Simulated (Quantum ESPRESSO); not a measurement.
# SiO2 (cristobalite): which axis gives way under pressure?

Cell and atoms of cristobalite SiO2 are relaxed at set pressures, to see how each axis shrinks. The phase is followed to these pressures whether or not it stays the stable one.

Calculated with Quantum ESPRESSO 7.5, PBEsol, GBRV 1.5 ultrasoft potentials, cutoff 680 eV, Fermi–Dirac smearing 0.02 eV, k-mesh 6×6×4, no spin polarisation, no spin-orbit coupling.

The runs at 6 and 8 GPa are left out: their cell edges leave the smooth trend of the others, as when the structure changes.

Reference cell, relaxed at zero pressure with PBEsol (P4_12_12): a = 5.0164 Å, b = 5.0164 Å, c = 6.9853 Å, α = 90.00°, β = 90.00°, γ = 90.00°.

```
atom       x       y       z
  Si  0.2996  0.2996  0.0000
  Si  0.2004  0.7996  0.2500
  Si  0.7004  0.7004  0.5000
  Si  0.7996  0.2004  0.7500
   O  0.2390  0.1050  0.1799
   O  0.3950  0.7390  0.4299
   O  0.7610  0.8950  0.6799
   O  0.6050  0.2610  0.9299
   O  0.7390  0.3950  0.5701
   O  0.8950  0.7610  0.3201
   O  0.2610  0.6050  0.0701
   O  0.1050  0.2390  0.8201
```

| P (GPa) | a (Å) | c (Å) | c/a |
| --- | --- | --- | --- |
| −1.06 | 5.1392 | 7.2182 | 1.4045 |
| −0.01 | 5.0164 | 6.9853 | 1.3925 |
| 1.01 | 4.9131 | 6.7815 | 1.3803 |
| 1.98 | 4.8426 | 6.6398 | 1.3711 |

**Question.** Give the linear compressibility of each axis at zero pressure, and the edges at 3.93 GPa, a row left out above.

Least squares with l = l0 + l1 P + l2 P² gives for a: l0 = 5.0133 Å, l1 = −1.080e−1 Å/GPa, l2 = 1.08e−2 Å/GPa², so β = −l1/l0 = 21.538 × 10⁻³ GPa⁻¹ and the withheld edge is 4.7559 Å. This extrapolates past the fitted rows. The run itself gives 4.7438 Å, so the estimate misses by 0.0121 Å, more than the largest misfit of the fitted rows (0.0021 Å).

Least squares with l = l0 + l1 P + l2 P² gives for c: l0 = 6.9783 Å, l1 = −2.083e−1 Å/GPa, l2 = 1.84e−2 Å/GPa², so β = −l1/l0 = 29.854 × 10⁻³ GPa⁻¹ and the withheld edge is 6.4441 Å. This extrapolates past the fitted rows. The run itself gives 6.4375 Å, so the estimate misses by 0.0066 Å; the fitted rows themselves lie up to 0.0051 Å off the law.

The compressibilities add to the volume compressibility, 2β_a + β_c = 72.929 × 10⁻³ GPa⁻¹, or B0 ≈ 14 GPa; a parabola over so wide a range errs a few per cent to the stiff side. The c axis is the softest, 1.4 times as compressible as a.

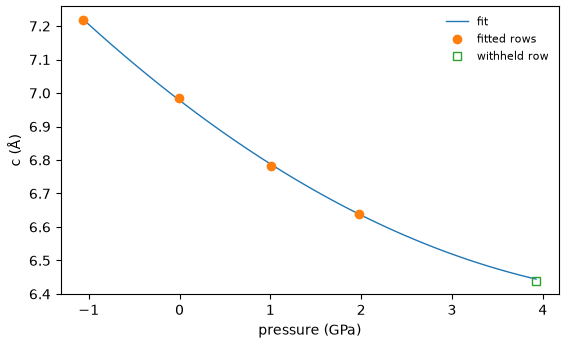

The fitted law, the rows behind it and the withheld row.

Measured cost of this study's runs, whether or not they are used above (Quantum ESPRESSO's pw.x, PBEsol, SiO2, 12 atoms, k-mesh 6×6×4, cutoff 680.3 eV), on shared hosts:

| run | hardware | runs | wall time |
| --- | --- | --- | --- |
| cell relaxation | 8 MPI ranks of Arm Neoverse V1 | 1 | 97 s |
| cell relaxation and bands at fixed density | 8 MPI ranks of Arm Neoverse V1 | 3 | 1.9 to 12 min each |
| cell relaxation and bands at fixed density | 8 MPI ranks of Arm Neoverse V2 | 2 | 9.5 to 9.8 min each |

[Logs are printed without paths, hosts, clocks, repeated set-up lines and the standing remarks that a program may print on its own settings, such as how far it seeks lower states.]
